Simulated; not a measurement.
# C₃H₁₀Si₂: a few steps of dynamics

What does C₃H₁₀Si₂ do in its first 15 fs with a Langevin thermostat, with the temperature set to 700 K?

Program: an electronic-structure code, Gaussian basis. Level of theory: PBE/def2-SVP with D3(BJ) dispersion. These are calculated values, not measurements.

## Step 1: The relaxed structure

The geometry comes from an earlier relaxation with PBE0-D4 in a triple-zeta def2 set; it is a stationary point, not always the lowest conformer.

SMILES `C[SiH2]/C=C/[SiH3]`, 15 atoms, charge 0, spin multiplicity 1.

Atoms are counted from 1 here; the program's logs count them from 0.

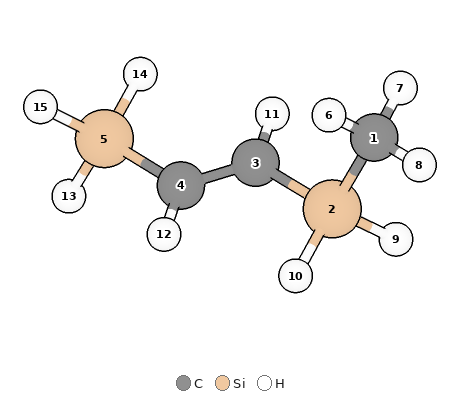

The geometry (carbon grey, silicon light orange, hydrogen white); atoms are numbered from 1 in the order of the file.

As a file:

```
C    -2.6131   -0.8391   -0.4485
Si   -0.9434   -0.6021   -1.2587
C     0.3972   -0.3376    0.0129
C     1.1313    0.7774    0.1001
Si    2.4580    1.0439    1.3804
H    -2.8867    0.0398    0.1396
H    -2.6021   -1.7045    0.2186
H    -3.3888   -1.0034   -1.2002
H    -0.6202   -1.8074   -2.0749
H    -0.9553    0.5886   -2.1537
H     0.5892   -1.1348    0.7341
H     0.9432    1.5754   -0.6203
H     3.7772    1.2838    0.7338
H     2.5430   -0.1632    2.2444
H     2.1487    2.2325    2.2217
```

## Step 2: Dynamics

Input file in.yaml:

```yaml
crystal:
  periodic: [false, false, false]
  atoms:
    - {symbol: C, position_ang: [-2.613141, -0.839059, -0.448489]}
    - {symbol: Si, position_ang: [-0.943393, -0.602138, -1.258730]}
    - {symbol: C, position_ang: [0.397195, -0.337557, 0.012853]}
    - {symbol: C, position_ang: [1.131339, 0.777426, 0.100097]}
    - {symbol: Si, position_ang: [2.457997, 1.043852, 1.380357]}
    - {symbol: H, position_ang: [-2.886665, 0.039792, 0.139560]}
    - {symbol: H, position_ang: [-2.602067, -1.704451, 0.218623]}
    - {symbol: H, position_ang: [-3.388846, -1.003430, -1.200159]}
    - {symbol: H, position_ang: [-0.620200, -1.807385, -2.074935]}
    - {symbol: H, position_ang: [-0.955305, 0.588563, -2.153672]}
    - {symbol: H, position_ang: [0.589217, -1.134790, 0.734061]}
    - {symbol: H, position_ang: [0.943234, 1.575396, -0.620347]}
    - {symbol: H, position_ang: [3.777153, 1.283836, 0.733837]}
    - {symbol: H, position_ang: [2.543029, -0.163159, 2.244374]}
    - {symbol: H, position_ang: [2.148655, 2.232504, 2.221669]}
basis:
  gaussian: {orbitals: def2-SVP}
hamiltonian: {xc: {name: PBE}, dispersion: d3bj}
md: {timestep: 0.5 fs, n_steps: 30, ensemble: nvt_langevin, temperature: 700, initial_velocities: maxwell_boltzmann, friction: 0.01, seed: 946}
```

Command:

```console
dft run in.yaml --threads 4 --pin off --events-out ev --progress --plain --max-ram 10444MiB
```

Log, cut to the lines that bear on the results:

```text
Functional definition: PBE
  name "PBE"
  cite "Perdew, Burke & Ernzerhof, Phys. Rev. Lett. 77, 3865 (1996) doi:10.1103/PhysRevLett.77.3865"
  parent pbe
[...]
1446 factors; their error is unknown
[...]
mean field -19008.30015361 eV, -698.5421463565 hartree, gradient 1.7e-5 eV, S^2 0.000000; 0 other end points of the search recorded, 0 dependent functions left out
[...]
reference -19008.30019897 eV, -698.5421480234 hartree; 28, 28 occupied and 100, 100 virtual orbitals, 1446 factors
md step     0: t =     0.00 fs  T =   653.3 K  F+E_penalty+E_count = -19008.64037518 eV  E_kin = 1.266748 eV  (28 SCF iters)
[...]
md step     7: t =     3.50 fs  T =   513.1 K  F+E_penalty+E_count = -19008.31629689 eV  E_kin = 0.994801 eV  (31 SCF iters)
[...]
md step    14: t =     7.00 fs  T =   350.9 K  F+E_penalty+E_count = -19008.00069334 eV  E_kin = 0.680429 eV  (30 SCF iters)
[...]
md step    21: t =    10.50 fs  T =   324.8 K  F+E_penalty+E_count = -19007.99677966 eV  E_kin = 0.629697 eV  (31 SCF iters)
[...]
md step    28: t =    14.00 fs  T =   353.3 K  F+E_penalty+E_count = -19007.98197870 eV  E_kin = 0.684924 eV  (31 SCF iters)
[...]
md step    29: t =    14.50 fs  T =   371.2 K  F+E_penalty+E_count = -19008.02011293 eV  E_kin = 0.719701 eV  (31 SCF iters)
[...]
md step    30: t =    15.00 fs  T =   394.9 K  F+E_penalty+E_count = -19008.05728885 eV  E_kin = 0.765688 eV  (28 SCF iters)
Total energy: -19008.05733382 eV, -698.5332228938 hartree
Atom 0 at    -2.618189    -0.982711    -0.341959 Å, force    -0.530578     0.095481    -1.849919 eV/Å
Atom 1 at    -0.992035    -0.565173    -1.256514 Å, force    -0.163849    -0.826990     0.149021 eV/Å
Atom 2 at     0.353102    -0.374208    -0.044748 Å, force     2.305835     0.065653     1.973257 eV/Å
Atom 3 at     1.101366     0.767508     0.182856 Å, force    -0.988303     0.251654    -1.702455 eV/Å
Atom 4 at     2.525957     1.137069     1.383128 Å, force    -0.936343    -0.575237    -0.193817 eV/Å
Atom 5 at    -3.105962    -0.388274     0.442570 Å, force     0.330474     0.390841     0.167313 eV/Å
Atom 6 at    -2.448722    -2.012465     0.002306 Å, force    -0.073378    -0.271676     0.224321 eV/Å
Atom 7 at    -3.350225    -1.046468    -1.207548 Å, force     0.145358    -0.170654     0.669543 eV/Å
Atom 8 at    -0.605138    -1.890105    -1.898273 Å, force    -0.291469     0.171680    -0.207132 eV/Å
Atom 9 at    -0.821382     0.502906    -2.290703 Å, force    -0.484076     0.254998    -0.023546 eV/Å
Atom 10 at     0.620198    -1.347341     0.543326 Å, force    -0.273332     1.354003    -0.621054 eV/Å
Atom 11 at     0.754496     1.670614    -0.480610 Å, force     0.614434    -1.100174     0.954546 eV/Å
Atom 12 at     3.913285     1.373645     0.865117 Å, force    -0.072276     0.200307    -0.259186 eV/Å
Atom 13 at     2.603575    -0.057478     2.261244 Å, force     0.114214    -0.217848     0.380905 eV/Å
Atom 14 at     1.946819     2.301704     2.104484 Å, force     0.303289     0.377963     0.338203 eV/Å
Dipole moment:    -0.170144     0.016104     0.001439 e Å
```

Run time: 25 s. Hardware: 4 threads of INTEL XEON PLATINUM 8581C at 2.30GHz, shared host.

## Step 3: Frames and traces

Every 2 steps, with energies from the start:

```csv
time (fs),T (K),potential (meV),C1–H6 (Å)
0.0,653,0.0,1.092
1.0,606,71.6,1.056
2.0,557,198.4,1.047
3.0,524,293.5,1.065
4.0,511,353.9,1.102
5.0,446,424.8,1.141
6.0,372,519.8,1.176
7.0,351,639.7,1.192
8.0,291,751.0,1.187
9.0,280,767.6,1.163
10.0,313,685.2,1.125
11.0,355,619.9,1.085
12.0,372,644.3,1.053
13.0,353,685.4,1.043
14.0,353,658.4,1.059
15.0,395,583.1,1.099
```

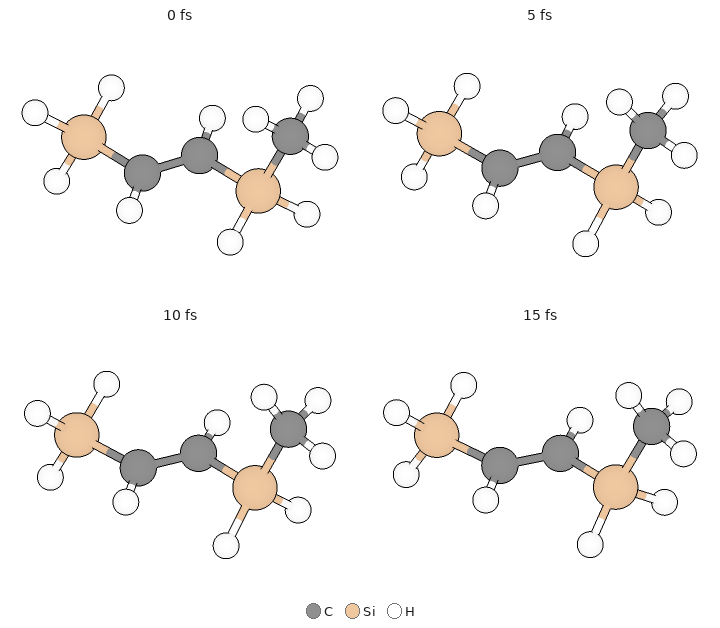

Four frames; sticks are those of the first frame.

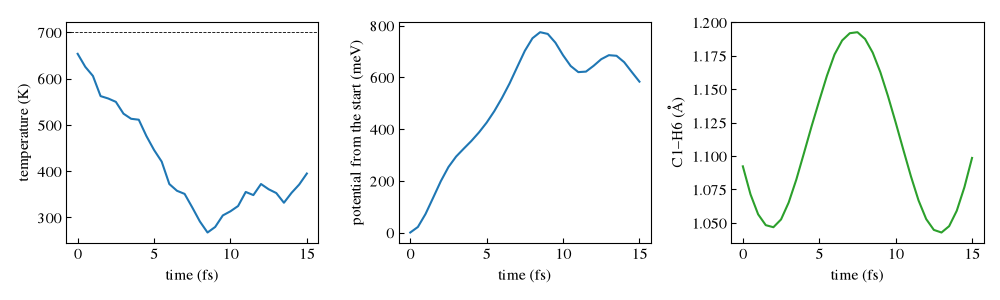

Temperature (the set value dashed), potential energy and the bond that swings most.

Positions (Å) and forces (eV/Å) at 15.0 fs:

```xyz
15

C    -2.618   -0.983   -0.342   -0.531    0.095   -1.850
Si   -0.992   -0.565   -1.257   -0.164   -0.827    0.149
C     0.353   -0.374   -0.045    2.306    0.066    1.973
C     1.101    0.768    0.183   -0.988    0.252   -1.702
Si    2.526    1.137    1.383   -0.936   -0.575   -0.194
H    -3.106   -0.388    0.443    0.330    0.391    0.167
H    -2.449   -2.012    0.002   -0.073   -0.272    0.224
H    -3.350   -1.046   -1.208    0.145   -0.171    0.670
H    -0.605   -1.890   -1.898   -0.291    0.172   -0.207
H    -0.821    0.503   -2.291   -0.484    0.255   -0.024
H     0.620   -1.347    0.543   -0.273    1.354   -0.621
H     0.754    1.671   -0.481    0.614   -1.100    0.955
H     3.913    1.374    0.865   -0.072    0.200   -0.259
H     2.604   -0.057    2.261    0.114   -0.218    0.381
H     1.947    2.302    2.104    0.303    0.378    0.338
```

## Step 4: Summary of results

| quantity | value |
| --- | --- |
| length | 30 steps of 0.5 fs |
| temperature, first and last frame | 653, 395 K |
| temperature, second half | mean 334 K, from 268 to 395 K |
| swing of the potential | 774 meV |
| range of C1–H6 | 1.043 to 1.193 Å |

**Reading.** From 653 K at the start the temperature swings between 268 and 653 K: with 15 atoms it has no steady value yet; energy flows between kinetic and potential parts, and any thermostat adds or takes heat. C1–H6 swings most, by 0.15 Å; no bond breaks. A run of 15 fs gives no averages.

Hardware: 4 threads of Intel Xeon Platinum 8581C. The machine was shared with other jobs. The program was a development build.
